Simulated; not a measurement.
Geometry relaxation of Cu$_{7}$Sn$_{8}$ (part 1 of 2)

System: Cu$_{7}$Sn$_{8}$ (slab, 15 atoms in the cell).
Method: DFT PBE, scalar-relativistic, plane waves, PAW, no spin polarisation.

The structure derives from an entry of the Crystallography Open Database. The input holds or restrains some coordinates. Forces given for the steps count only the free coordinates. It belongs to a series of runs on one base structure; here: clean surface, atoms relaxed. Figures and captions count atoms from 1; the log counts them from 0 in places.

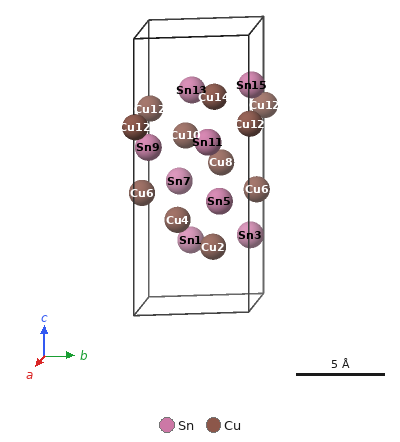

Figure 1. The input geometry (spheres-only view of the cell of the calculation, with the vacuum cut short, seen slightly off an axis; atoms are numbered from 1 in the order of the input). An atom can appear more than once, as a periodic image.

**Key numbers**

| quantity | value |
| --- | --- |
| outcome | converged under the restraints of the input |
| electrons treated | 245 |
| free energy | −94568.0580 eV |
| work function, top face | 4.22 eV |
| work function, bottom face | 4.23 eV |
| Fermi energy | 2.271 eV |
| gap on the k-point mesh | none (metallic) |
| final volume | 768.43 Å³ |
| work function (upper face) | 4.22 eV |
| largest force (length of the vector) at the end, held atoms and coordinates included | 0.299 eV/Å |
| hardware | 4 threads of Intel Xeon @ 2.50GHz (Skylake/Cascade Lake), 32 GiB of memory available, shared host |
| wall time | 2.7 min (CPU time 10 min) |
| peak memory | 3 GiB |

**Remarks**

Warnings of the run: the k-point mesh lowers the symmetry that the run can use.

**Input file**
```yaml
crystal:
  lattice:
    - [4.19000154, 0.0, 0.0]
    - [-2.09500077, 6.24775805, 0.0]
    - [0.0, 0.0, 29.3540418333]
  atoms:
    - { symbol: Sn, position: [0.19527486, 0.39054972, 0.3406685886] }
    - { symbol: Cu, position: [0.83432983, 0.66865966, 0.3490544533] }
    - { symbol: Sn, position: [0.4733848, 0.94676961, 0.3574403087] }
    - { symbol: Cu, position: [0.66865966, 0.33731933, 0.3993696324] }
    - { symbol: Sn, position: [0.86393452, 0.72786904, 0.4412989561] }
    - { symbol: Cu, position: [0.50298949, 0.00597899, 0.4496848209] }
    - { symbol: Sn, position: [0.14204447, 0.28408893, 0.4580706763] }
    - { symbol: Cu, position: [0.33731933, 0.67463865, 0.5] }
    - { symbol: Sn, position: [0.53259418, 0.06518837, 0.5419293237] }
    - { symbol: Cu, position: [0.17164916, 0.34329831, 0.5503151791] }
    - { symbol: Sn, position: [0.81070413, 0.62140826, 0.5587010439] }
    - { symbol: Cu, position: [0.00597899, 0.01195798, 0.6006303676] }
    - { symbol: Sn, position: [0.20125385, 0.40250769, 0.6425596913] }
    - { symbol: Cu, position: [0.84030882, 0.68061764, 0.6509455467] }
    - { symbol: Sn, position: [0.47936379, 0.95872758, 0.6593314114] }
basis:
  ecutwfc: 420.0
  fft_grid_basis: typed
kpoints:
  mp_grid: { grid: [7, 4, 1] }
hamiltonian:
  xc: pbe
  pseudopotentials: { kind: paw }
scf:
  occupations: { method: gaussian, width: 0.1 }
output:
  forces: true
  eigenvalues: true
efield:
  axis: 3
  dipole_correction: true
  ramp_width: 0.04
relax:
  adjacent_minimum: "off"
  f_tol: 0.04
  max_steps: 40
  constraints: [{ sites: [0, 1, 2, 3, 4, 5, 6] }]
```

Run as:
```bash
dft run input.yaml --threads 4 --pin off --max-ram 8847MiB --backend cpu --events-out ev --progress --plain --runs-dir out
```

**What the program printed**
```
Warning: crystal.symmetry: narrowed to the stabiliser of the k-point mesh — unitary ops 2 → 1; excluded 1 operation that carries a point of the 7×4×1 mesh (shift [0, 0, 0]) off the mesh (the run samples exactly the mesh kpoints.mp_grid names, as under crystal.symmetry.detect: false, and its converged state has the mesh's symmetry, not the crystal's; ε∞, the Born charges and the force constants of a linear response (`dielectric:` by the response, `phonons.method: dfpt`) are averaged over those of the crystal's operations that the state keeps within a tolerance, where `mesh_tensors`, `unaveraged_element` or `gamma_mean_max_change_ev_ang2` stands beside them; a row that `dielectric.field_direction` solves alone is averaged likewise, with nothing beside; a Γ-centred mesh of equal divisions is mapped onto itself by every operation and keeps the whole group, as does a half-shifted one under kpoints.further_shifts: images)
Engine: dft, x86_64-unknown-linux-gnu
Pseudopotentials: kind: paw
Pseudopotential: Sn, paw, valence charge 14, recommended cutoff 420 eV (normal), Sn.paw
Pseudopotential: Cu, paw, valence charge 19, recommended cutoff 420 eV (normal), Cu.paw
Functional definition: PBE
  parameter kappa = 0.804
  parameter beta = 0.06672455060314922
  exchange = pbe_x(kappa = kappa, mu = beta*pi^2/3)
  correlation = pbe_c(beta = beta)
Crystal: 15 atoms, lattice volume = 768.434 Å³
Basis set: ecut = 420 eV, 14901 PW (Γ), exchange–correlation on 60×90×400 points (8 copies of the dense FFT grid, shifted against one another)
Bands: 147, of which v1, the nominal top of the filled ones, is band 123 counted from 1 (122 counted from 0)
Symmetry: 1 space group operations
k-points: 15 of 28 (time reversal used)
Non-local potential: Sn, projectors of the file, l = 0: 2, l = 1: 2, l = 2: 2, l = 3: 2
Non-local potential: Cu, projectors of the file, l = 0: 3, l = 1: 2, l = 2: 3, l = 3: 1
PAW form: soft (Blöchl's): semilocal exchange-correlation on the pseudo side does not see the compensation charge
PAW one-centre angular grid: Sn, 590 points (default); XC on 64 Gauss nodes
PAW one-centre angular grid: Cu, 590 points (default); XC on 64 Gauss nodes
Initial density: superposition of atomic densities (neutral atoms: chi_scale 0, normalization atom), corrected by the library's trained network
Initial wavefunctions: pseudopotential atomic-orbital guess
Functional: x = pbe(κ = 0.804, μ = 0.2195149727645171), c = pbe(β = 0.06672455060314922)
SCF iter   1: F=—  HF=-94568.032814 eV  |F-HF|=—  |Δ(HF+E_count)|=         —  Δρ=1.82e-3  dr2=1.13e-1  ethr=1.77e-3  p=-0.000 e·Å  D=-6.55e-11 V/Å  ΔV_dip=0.00 eV  dr2_dipole=3.22e-8  V_vac-E_F(+/−)=4.38/4.38 eV  ⟨swp⟩=8.4  Hψ=9645  notcnv=0  defer=85
efield: sawtooth ramp at fractional position 0.9800 (placed from the atoms, in the widest stretch of the axis that holds none; the zero of the levels goes with the place), width 0.0400; the density the first Hamiltonian is built on has a dipole p = -0.000 e·Å; the dipole correction subtracts the counter field D = -6.55e-11 V/Å, which shifts the + side's vacuum level by +0.00 eV against the − side's; the planar-averaged density in the ramp window peaks in size at 8.4e-6 e/Å³
preconditioner: auto → LDOS  [metal: Δε(μ)=0.035 eV  Ē_g=14.636 eV  σ=0.100 eV  W_gap=0.19  n_scr=164 (ndim 8)  ℏωp=18.4 eV  f_vac=0.574  D(μ)=7.50/eV (n_scr^D=30)  β→1.0]
SCF iter   2: F=—  HF=-94568.029417 eV  |F-HF|=—  |Δ(HF+E_count)|=   3.40e-3  Δρ=3.16e-3  dr2=4.77e-2  ethr=4.60e-5  p=-0.000 e·Å  D=-2.95e-6 V/Å  ΔV_dip=0.00 eV  dr2_dipole=5.05e-9  V_vac-E_F(+/−)=4.26/4.26 eV  ⟨swp⟩=2.0  Hψ=4094  notcnv=0  defer=178
SCF iter   3: F=—  HF=-94568.021579 eV  |F-HF|=—  |Δ(HF+E_count)|=   7.84e-3  Δρ=8.40e-4  dr2=9.50e-3  ethr=1.95e-5  p=-0.000 e·Å  D=-1.83e-6 V/Å  ΔV_dip=0.00 eV  dr2_dipole=1.35e-9  V_vac-E_F(+/−)=4.26/4.26 eV  ⟨swp⟩=2.0  Hψ=3779  notcnv=0  defer=178
SCF iter   4: F=—  HF=-94568.020729 eV  |F-HF|=—  |Δ(HF+E_count)|=   8.50e-4  Δρ=3.20e-4  dr2=1.29e-3  ethr=3.88e-6  p=-0.000 e·Å  D=-1.33e-6 V/Å  ΔV_dip=0.00 eV  dr2_dipole=1.57e-8  V_vac-E_F(+/−)=4.25/4.25 eV  ⟨swp⟩=2.0  Hψ=2628  notcnv=0  defer=178
SCF iter   5: F=—  HF=-94568.020701 eV  |F-HF|=—  |Δ(HF+E_count)|=   2.80e-5  Δρ=2.51e-4  dr2=3.28e-4  ethr=5.27e-7  p=-0.000 e·Å  D=-8.97e-7 V/Å  ΔV_dip=0.00 eV  dr2_dipole=3.43e-9  V_vac-E_F(+/−)=4.24/4.24 eV  ⟨swp⟩=2.3  Hψ=3064  notcnv=0  defer=178
SCF iter   6: F=-94568.020702 eV  HF=-94568.020684 eV  |F-HF|=1.77e-5  |Δ(HF+E_count)|=   1.71e-5  Δρ=4.48e-5  dr2=1.96e-5  ethr=1.63e-8  p=-0.000 e·Å  D=-3.95e-7 V/Å  ΔV_dip=0.00 eV  dr2_dipole=6.83e-10  V_vac-E_F(+/−)=4.23/4.23 eV  ⟨swp⟩=17.6  Hψ=12949  notcnv=0
SCF 1 converged in 6 iterations: F = -94568.020702 eV  dr2 = 1.96e-5
  greatest PAW one-centre occupation: 1.000 electrons in one spin orbital (limit 2), on the Cu atom at site 13 (counted from 0), in its partial waves of l = 0
relax step   1: F+E_penalty+E_count = -94568.02070166 eV  Δ(F+E_penalty+E_count) = +0.000e0 eV  max|allowed force component| = 3.470e-1 eV/Å  Δτ_max = 0.0000 Å  (6 SCF iters, dr2 threshold 4.00e-5 eV, accepted)
Initial density: handed on by an earlier stage of this run
Initial wavefunctions: those handed on with the density
iter 1 solved again at ethr=1.52e-5 eV; its pass at ethr=3.10e-3 eV (dr2=3.72e-2 eV) is discarded
SCF iter   1: F=—  HF=-94568.063011 eV  |F-HF|=—  |Δ(HF+E_count)|=         —  Δρ=2.89e-3  dr2=3.52e-2  ethr=1.52e-5  p=-0.000 e·Å  D=-5.80e-7 V/Å  ΔV_dip=0.00 eV  dr2_dipole=2.01e-4  V_vac-E_F(+/−)=4.23/4.23 eV  ⟨swp⟩=2.0  Hψ=7603  notcnv=0  defer=236
efield: sawtooth ramp at fractional position 0.9800 (handed on by an earlier solve), width 0.0400; the density the first Hamiltonian is built on has a dipole p = -0.000 e·Å; the dipole correction subtracts the counter field D = -5.80e-7 V/Å, which shifts the + side's vacuum level by +0.00 eV against the − side's; the planar-averaged density in the ramp window peaks in size at 6.7e-6 e/Å³
preconditioner: auto → LDOS  [metal: Δε(μ)=0.039 eV  Ē_g=14.628 eV  σ=0.100 eV  W_gap=0.21  n_scr=164 (ndim 8)  ℏωp=18.4 eV  f_vac=0.575  D(μ)=7.87/eV (n_scr^D=30)  β→1.0]
SCF iter   2: F=—  HF=-94568.066134 eV  |F-HF|=—  |Δ(HF+E_count)|=   3.12e-3  Δρ=3.73e-3  dr2=6.51e-2  ethr=1.44e-5  p=-0.002 e·Å  D=-4.35e-4 V/Å  ΔV_dip=0.01 eV  dr2_dipole=2.85e-5  V_vac-E_F(+/−)=4.25/4.24 eV  ⟨swp⟩=2.0  Hψ=3925  notcnv=0  defer=236  recentre
SCF iter   3: F=—  HF=-94568.055216 eV  |F-HF|=—  |Δ(HF+E_count)|=   1.09e-2  Δρ=1.78e-3  dr2=1.45e-2  ethr=1.44e-5  p=0.000 e·Å  D=3.71e-5 V/Å  ΔV_dip=-0.00 eV  dr2_dipole=2.72e-5  V_vac-E_F(+/−)=4.23/4.23 eV  ⟨swp⟩=2.0  Hψ=3878  notcnv=0  defer=236
SCF iter   4: F=—  HF=-94568.052401 eV  |F-HF|=—  |Δ(HF+E_count)|=   2.81e-3  Δρ=1.41e-4  dr2=1.66e-4  ethr=5.91e-6  p=0.000 e·Å  D=1.77e-5 V/Å  ΔV_dip=-0.00 eV  dr2_dipole=1.14e-6  V_vac-E_F(+/−)=4.23/4.23 eV  ⟨swp⟩=2.0  Hψ=3960  notcnv=0  defer=236
SCF iter   5: F=—  HF=-94568.052158 eV  |F-HF|=—  |Δ(HF+E_count)|=   2.43e-4  Δρ=1.55e-4  dr2=1.24e-4  ethr=6.79e-8  p=0.000 e·Å  D=1.17e-4 V/Å  ΔV_dip=-0.00 eV  dr2_dipole=9.24e-7  V_vac-E_F(+/−)=4.23/4.24 eV  ⟨swp⟩=2.0  Hψ=4021  notcnv=0  defer=236
SCF iter   6: F=—  HF=-94568.052149 eV  |F-HF|=—  |Δ(HF+E_count)|=   9.05e-6  Δρ=5.32e-5  dr2=1.87e-5  ethr=5.05e-8  p=0.001 e·Å  D=1.25e-4 V/Å  ΔV_dip=-0.00 eV  dr2_dipole=8.05e-7  V_vac-E_F(+/−)=4.23/4.24 eV  ⟨swp⟩=2.1  Hψ=3786  notcnv=0  defer=236
SCF iter   7: F=—  HF=-94568.052155 eV  |F-HF|=—  |Δ(HF+E_count)|=   6.71e-6  Δρ=3.07e-5  dr2=8.17e-6  ethr=3.07e-9  p=0.001 e·Å  D=1.38e-4 V/Å  ΔV_dip=-0.00 eV  dr2_dipole=1.07e-6  V_vac-E_F(+/−)=4.23/4.24 eV  ⟨swp⟩=14.7  Hψ=10103  notcnv=0
iter 8 did not close the SCF: its close was put off until two iterations running show no level that it waits for move by more than its bar (scf_convergence_deferred on its scf_iter line)
SCF iter   8: F=-94568.052154 eV  HF=-94568.052157 eV  |F-HF|=2.92e-6  |Δ(HF+E_count)|=   1.19e-6  Δρ=1.35e-5  dr2=2.87e-6  ethr=3.07e-9  p=0.001 e·Å  D=1.46e-4 V/Å  ΔV_dip=-0.00 eV  dr2_dipole=6.94e-7  V_vac-E_F(+/−)=4.23/4.23 eV  ⟨swp⟩=8.9  Hψ=7686  notcnv=0
SCF iter   9: F=-94568.052157 eV  HF=-94568.052156 eV  |F-HF|=1.07e-7  |Δ(HF+E_count)|=   1.85e-7  Δρ=3.41e-6  dr2=3.77e-7  ethr=1.17e-9  p=0.001 e·Å  D=1.50e-4 V/Å  ΔV_dip=-0.00 eV  dr2_dipole=1.14e-7  V_vac-E_F(+/−)=4.23/4.23 eV  ⟨swp⟩=5.0  Hψ=7135  notcnv=0
SCF 2 converged in 9 iterations: F = -94568.052157 eV  dr2 = 3.77e-7
  greatest PAW one-centre occupation: 1.000 electrons in one spin orbital (limit 2), on the Cu atom at site 1 (counted from 0), in its partial waves of l = 0
relax step   2: F+E_penalty+E_count = -94568.05215659 eV  Δ(F+E_penalty+E_count) = -3.145e-2 eV  max|allowed force component| = 1.074e-1 eV/Å  Δτ_max = 0.0913 Å  (9 SCF iters, dr2 threshold 7.53e-6 eV, accepted)
SCF iter   1: F=—  HF=-94568.059984 eV  |F-HF|=—  |Δ(HF+E_count)|=         —  Δρ=9.36e-4  dr2=4.09e-3  ethr=2.21e-5  p=0.001 e·Å  D=1.50e-4 V/Å  ΔV_dip=-0.00 eV  dr2_dipole=1.23e-7  V_vac-E_F(+/−)=4.23/4.23 eV  ⟨swp⟩=3.1  Hψ=4012  notcnv=0  defer=234
efield: sawtooth ramp at fractional position 0.9800 (handed on by an earlier solve), width 0.0400; the density the first Hamiltonian is built on has a dipole p = 0.001 e·Å; the dipole correction subtracts the counter field D = 1.50e-4 V/Å, which shifts the + side's vacuum level by -0.00 eV against the − side's; the planar-averaged density in the ramp window peaks in size at 6.4e-6 e/Å³
preconditioner: auto → LDOS  [metal: Δε(μ)=0.003 eV  Ē_g=14.626 eV  σ=0.100 eV  W_gap=0.02  n_scr=164 (ndim 8)  ℏωp=18.4 eV  f_vac=0.574  D(μ)=7.80/eV (n_scr^D=30)  β→1.0]
SCF iter   2: F=—  HF=-94568.058887 eV  |F-HF|=—  |Δ(HF+E_count)|=   1.10e-3  Δρ=5.80e-4  dr2=2.89e-3  ethr=1.67e-6  p=0.001 e·Å  D=1.90e-4 V/Å  ΔV_dip=-0.01 eV  dr2_dipole=1.40e-4  V_vac-E_F(+/−)=4.23/4.23 eV  ⟨swp⟩=2.0  Hψ=4390  notcnv=0  defer=236
SCF iter   3: F=—  HF=-94568.058514 eV  |F-HF|=—  |Δ(HF+E_count)|=   3.73e-4  Δρ=5.18e-4  dr2=1.34e-3  ethr=1.18e-6  p=0.002 e·Å  D=3.61e-4 V/Å  ΔV_dip=-0.01 eV  dr2_dipole=4.28e-5  V_vac-E_F(+/−)=4.22/4.23 eV  ⟨swp⟩=2.0  Hψ=3749  notcnv=0  defer=236
SCF iter   4: F=—  HF=-94568.058318 eV  |F-HF|=—  |Δ(HF+E_count)|=   1.96e-4  Δρ=7.14e-5  dr2=6.24e-5  ethr=5.49e-7  p=0.001 e·Å  D=3.26e-4 V/Å  ΔV_dip=-0.01 eV  dr2_dipole=1.65e-5  V_vac-E_F(+/−)=4.22/4.23 eV  ⟨swp⟩=2.0  Hψ=3532  notcnv=0  defer=236
SCF iter   5: F=—  HF=-94568.058011 eV  |F-HF|=—  |Δ(HF+E_count)|=   3.07e-4  Δρ=5.27e-5  dr2=2.14e-5  ethr=2.55e-8  p=0.001 e·Å  D=3.02e-4 V/Å  ΔV_dip=-0.01 eV  dr2_dipole=2.61e-6  V_vac-E_F(+/−)=4.22/4.23 eV  ⟨swp⟩=2.0  Hψ=3700  notcnv=0  defer=236
SCF iter   6: F=—  HF=-94568.058011 eV  |F-HF|=—  |Δ(HF+E_count)|=   3.86e-7  Δρ=2.26e-5  dr2=4.53e-6  ethr=8.73e-9  p=0.001 e·Å  D=3.07e-4 V/Å  ΔV_dip=-0.01 eV  dr2_dipole=7.32e-7  V_vac-E_F(+/−)=4.22/4.23 eV  ⟨swp⟩=2.0  Hψ=3737  notcnv=0  defer=236
SCF iter   7: F=—  HF=-94568.058011 eV  |F-HF|=—  |Δ(HF+E_count)|=   5.66e-7  Δρ=7.18e-6  dr2=8.68e-7  ethr=1.85e-9  p=0.001 e·Å  D=3.11e-4 V/Å  ΔV_dip=-0.01 eV  dr2_dipole=2.31e-7  V_vac-E_F(+/−)=4.22/4.23 eV  ⟨swp⟩=2.0  Hψ=2618  notcnv=0  defer=236
SCF iter   8: F=—  HF=-94568.058012 eV  |F-HF|=—  |Δ(HF+E_count)|=   4.44e-7  Δρ=4.46e-6  dr2=1.49e-7  ethr=3.54e-10  p=0.001 e·Å  D=3.12e-4 V/Å  ΔV_dip=-0.01 eV  dr2_dipole=1.56e-8  V_vac-E_F(+/−)=4.22/4.23 eV  ⟨swp⟩=2.0  Hψ=2706  notcnv=0  defer=236
SCF iter   9: F=-94568.058012 eV  HF=-94568.058012 eV  |F-HF|=6.80e-8  |Δ(HF+E_count)|=   1.18e-7  Δρ=1.05e-6  dr2=1.22e-8  ethr=4.08e-11  p=0.001 e·Å  D=3.13e-4 V/Å  ΔV_dip=-0.01 eV  dr2_dipole=4.37e-10  V_vac-E_F(+/−)=4.22/4.23 eV  ⟨swp⟩=13.5  Hψ=9745  notcnv=0
SCF 3 converged in 9 iterations: F = -94568.058012 eV  dr2 = 1.22e-8
relax step   3: F+E_penalty+E_count = -94568.05801198 eV  Δ(F+E_penalty+E_count) = -5.855e-3 eV  max|allowed force component| = 3.891e-2 eV/Å  Δτ_max = 0.0350 Å  (9 SCF iters, accepted)
```

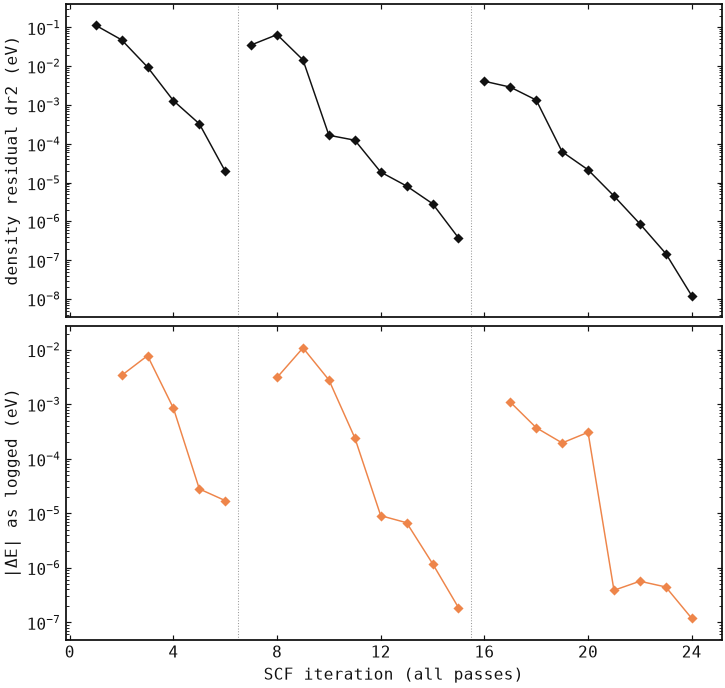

Figure 2. Convergence of the self-consistent field: density residual dr2 and size of the energy change against the SCF iteration. The dotted lines part the SCF passes of the relaxation: geometry steps, rejected trials and re-solves on a re-selected basis. The passes take 6, 9 and 9 iterations.

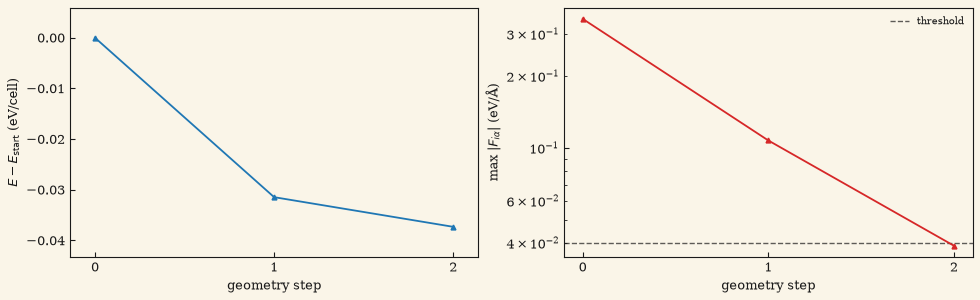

Figure 3. Progress of the restrained relaxation, step by step (the first geometry is step 0 here and step 1 in the log).

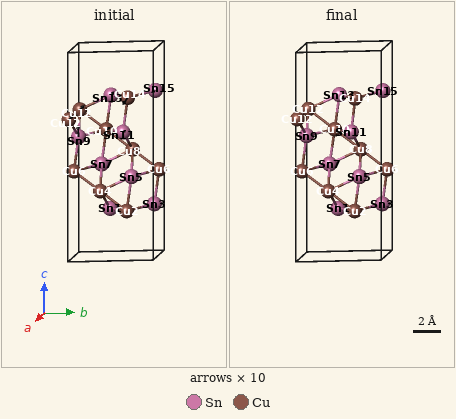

Figure 4. Before (left) and after (right) the restrained relaxation, at one scale (ball-and-stick view of the cell of the calculation, with the vacuum cut short, seen slightly off an axis). The black arrows give the displacements, magnified 10 times. The largest move is that of Sn9, 0.093 Å. Largest moves by element: Sn 0.093 Å, Cu 0.075 Å. The cell stays as it was. Among the contacts that change: Cu6–Sn9 2.733 → 2.824 Å, Sn11–Cu14 2.733 → 2.650 Å, Sn13–Cu14 2.733 → 2.683 Å, Sn9–Cu12 2.733 → 2.692 Å. Among the angles that change: Sn13–Cu14–Sn15 180.0° → 177.1°, Sn11–Cu14–Sn13 79.9° → 82.7°, Sn11–Cu14–Sn13 79.9° → 82.4°. Over 2 geometry steps the energy falls by 37.3 meV per cell of the calculation. Largest force component: 0.35 eV/Å at the start, 0.039 eV/Å at the end. (Atoms are counted from 1 in the order of the input.)

```
SCF converged after 9 iterations
Free energy (F): -94568.058012 eV
Harris-Foulkes:  -94568.058012 eV  (|F-HF|=6.80e-8)
Internal energy: -94568.018970 eV  (E = F + TS)
E sigma→0 (E₀):  -94568.038491 eV
Entropy (-TS):   -0.039042 eV (-2.603 meV/atom)
Fermi energy:    2.270713 eV
Dipole field:    D = 0.000298 V/Å  (p = 0.001267 e·Å, saw-weighted, corrected)
Work function:   Φ+ = 4.2224 eV   Φ− = 4.2311 eV
Levels:          The Fermi level and band energies are counted from a zero that moves with the ramp; work functions are not
```
